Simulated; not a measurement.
## Y₄S₃N₂: an electron-density study

Space group C2/m. The cell comes from a database of computed structures, not from a measurement.

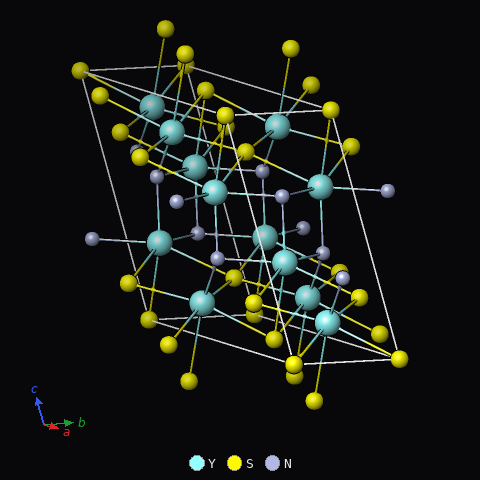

The conventional cell.

```cif
data_structure
_symmetry_space_group_name_H-M 'P 1'
_symmetry_Int_Tables_number 1
_cell_length_a 12.9245
_cell_length_b 3.8310
_cell_length_c 9.8499
_cell_angle_alpha 90.000
_cell_angle_beta 128.376
_cell_angle_gamma 90.000
_cell_volume 382.34
loop_
_atom_site_label
_atom_site_type_symbol
_atom_site_fract_x
_atom_site_fract_y
_atom_site_fract_z
_atom_site_occupancy
Y1 Y 0.26032 0.50000 0.64852 1
Y2 Y 0.76032 0.00000 0.64852 1
Y3 Y 0.73968 0.50000 0.35148 1
Y4 Y 0.23968 0.00000 0.35148 1
Y5 Y 0.93655 0.50000 0.14568 1
Y6 Y 0.43655 0.00000 0.14568 1
Y7 Y 0.06345 0.50000 0.85432 1
Y8 Y 0.56345 0.00000 0.85432 1
S1 S 0.50000 0.50000 0.00000 1
S2 S 0.00000 0.00000 0.00000 1
S3 S 0.67442 0.50000 0.78434 1
S4 S 0.17442 0.00000 0.78434 1
S5 S 0.32558 0.50000 0.21566 1
S6 S 0.82558 0.00000 0.21566 1
N1 N 0.14304 0.50000 0.36114 1
N2 N 0.64304 0.00000 0.36114 1
N3 N 0.85696 0.50000 0.63886 1
N4 N 0.35696 0.00000 0.63886 1
```

Theory: DFT PBE, scalar-relativistic, plane waves, PAW.

Core electrons are frozen (PAW), so the maps are meaningful between the atoms, not at the nuclei.

Part 1: Bonding charge

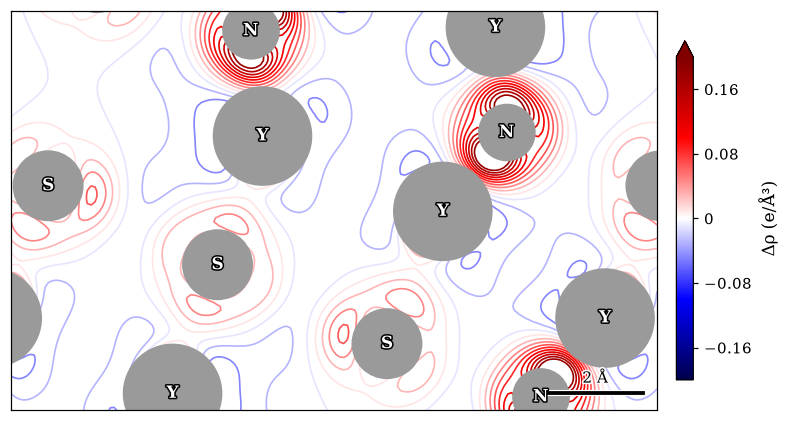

Bonding charge density, ρ(crystal) − Σ ρ(neutral atoms): a map on the (010) plane of the conventional cell, with grey discs over the atomic cores. Cores are masked to 1.0 Å (Y), 0.7 Å (S) and 0.6 Å (N).

What does the deformation density say about the bonding?

N–Y (2.14 Å): Δρ is +0.1 e/Å³ at the midpoint (close to a masked core, so read it with care).
- S–Y (2.73 Å): Δρ is +0.05 e/Å³ at the midpoint (this contact isn't in the plane drawn).
- Y–Y (3.37 Å): Δρ is −0.007 e/Å³ at the midpoint (this contact isn't in the plane drawn).
- Over the whole cell, outside the masked cores, the largest gain lies at the edge of the masked core of N, and the largest loss lies at the edge of the masked core of Y.
- In all about 0.30 e an atom is rearranged against the free atoms.
- Bader charges: Y +1.93, S −1.40 and N −1.77 e.

Part 2: States by energy

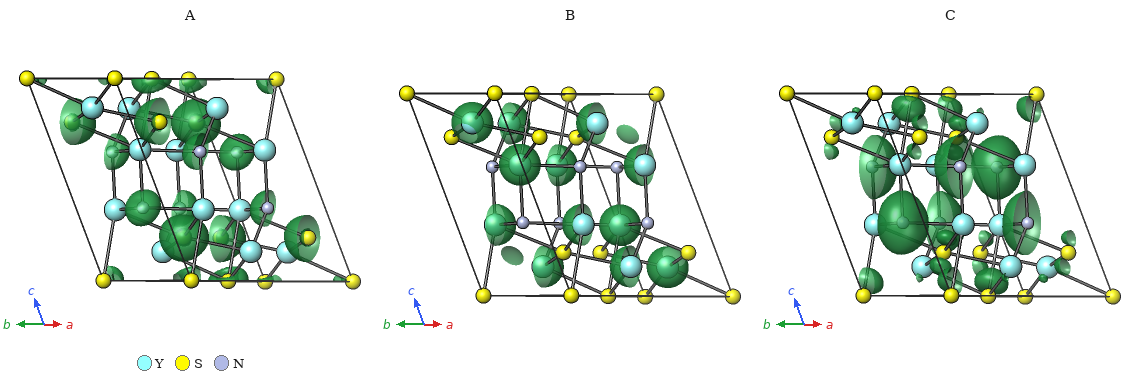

Y₄S₃N₂: densities of the states in three energy windows, as isosurfaces (each at a level of its own) in the conventional cell.

The windows, about the valence-band maximum, are −21.8 to −20.7 eV, −2.8 to −1.4 eV and −0.6 to 0.0 eV. Which panel shows which?

Panel A: −2.8 to −1.4 eV, the middle third of the upper valence band, mainly S 3p (55 %), Y 4d (20 %) and N 2p (20 %).
Panel B: −21.8 to −20.7 eV, a separate group of bands (semicore or deep states), mainly Y 4p (over 95 %).
Panel C: −0.6 to 0.0 eV, the top of the valence band, mainly N 2p (60 %), S 3p (25 %) and Y 4d (10 %).
The characters are Löwdin shares on a minimal set of atomic orbitals.

Part 3: Holes and electrons

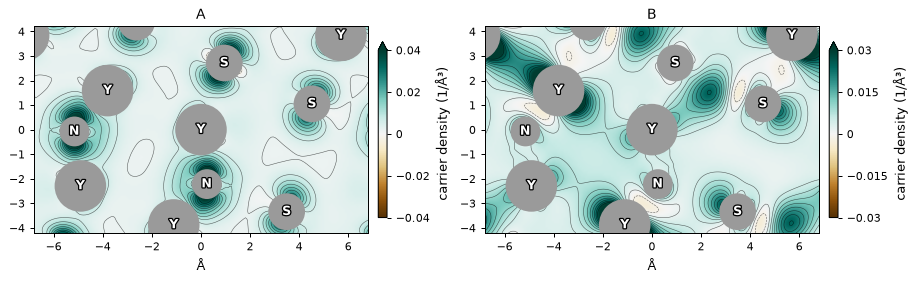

Y₄S₃N₂, doped once with holes and once with electrons (1 e in the calculation's cell of 9 atoms, uniform background, atoms fixed). Each panel shows the carrier's density (positive where it sits) on the (010) plane of the conventional cell; grey discs cover the cores. Cores are masked to 1.0 Å (Y), 0.7 Å (S) and 0.6 Å (N). This is very heavy doping.

Which panel shows the hole and which the electron?

A is the hole: outside the cores it is densest at the edge of the masked core of N; it divides as S about 45 %, N about 30 % and Y about 25 %. B is the electron: outside the cores it is densest at the edge of the masked core of Y; it divides as S about 50 %, Y about 35 % and N about 15 %. Shares are sums over atomic cells sized by the Bader volumes, which fill 30 % (Y), 50 % (S) and 20 % (N) of the cell, so only an excess over these marks a preference; they are shares of the net change, screening included, and the band-edge orbitals themselves can be more concentrated.

Part 4: Putting it together

Charge passes from Y (Pauling electronegativity 1.22, the largest loss an atom) to N (3.04, the largest gain), the direction that the scale predicts; the Bader charges fall short of whole formal charges, as they usually do. The hole favours N (30 % of it on 20 % of the volume), in line with the top of the valence band, which is mainly N 2p. A carrier enters the states at the band edge, and screening then spreads part of it over the cell.

Run times: 89 s (base cell), 41 s (state densities), 91 s (hole) and 92 s (electron), on 2 threads of Arm Neoverse V1, with other jobs on the host.
